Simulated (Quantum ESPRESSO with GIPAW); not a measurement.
# MgO: how strain moves the NMR lines

MgO, cubic, space group Pm3̄n (No. 223). Shieldings were computed by the GIPAW method with PBEsol in Quantum ESPRESSO, with the atoms relaxed in each cell. The cell was strained equally along all axes, from −2.0 to 2.0 %. Lines are parabolas through the points.

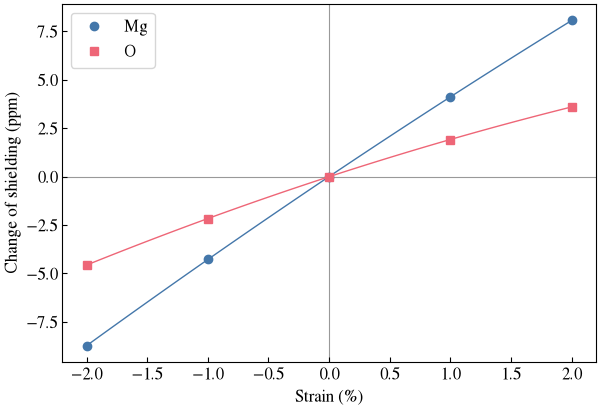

| strain (%) | mean bond at Mg (Å) | Mg (ppm) | O (ppm) |
| --- | --- | --- | --- |
| −2.0 | 1.954 | 496.5 | 219.3 |
| −1.0 | 1.974 | 501.0 | 221.7 |
| 0.0 | 1.994 | 505.3 | 223.9 |
| 1.0 | 2.014 | 509.4 | 225.8 |
| 2.0 | 2.034 | 513.3 | 227.5 |

Mg moves more, by 4.2 ppm for 1 % of strain near zero. Its mean bond grows from 1.954 to 2.034 Å over the series, so a bond longer by 0.01 Å goes with 2.10 ppm of shielding. More shielding means a lower shift, so its line moves to the right in the spectrum as the crystal is stretched. Zero strain is the given cell, which needn't be this functional's own rest cell. This is not the usual form of MgO, which has the space group Fm3̄m.

Measured cost of this study's runs, whether or not they are used above (PBEsol, MgO, 12 atoms, k-mesh 4×4×4, cutoff 65 Ry), all on 4 MPI ranks of Arm Neoverse V1, shared host:

| program | run | runs | wall time |
| --- | --- | --- | --- |
| Quantum ESPRESSO's pw.x | SCF | 5 | 2.2 to 2.8 min each |
| Quantum ESPRESSO's gipaw.x | NMR shieldings | 5 | 21 to 23 min each |

Each time is that of one step. Some steps read the files of earlier runs, which need not all be listed here.

[This study's Quantum ESPRESSO runs used a patched development version (8.0dev).]
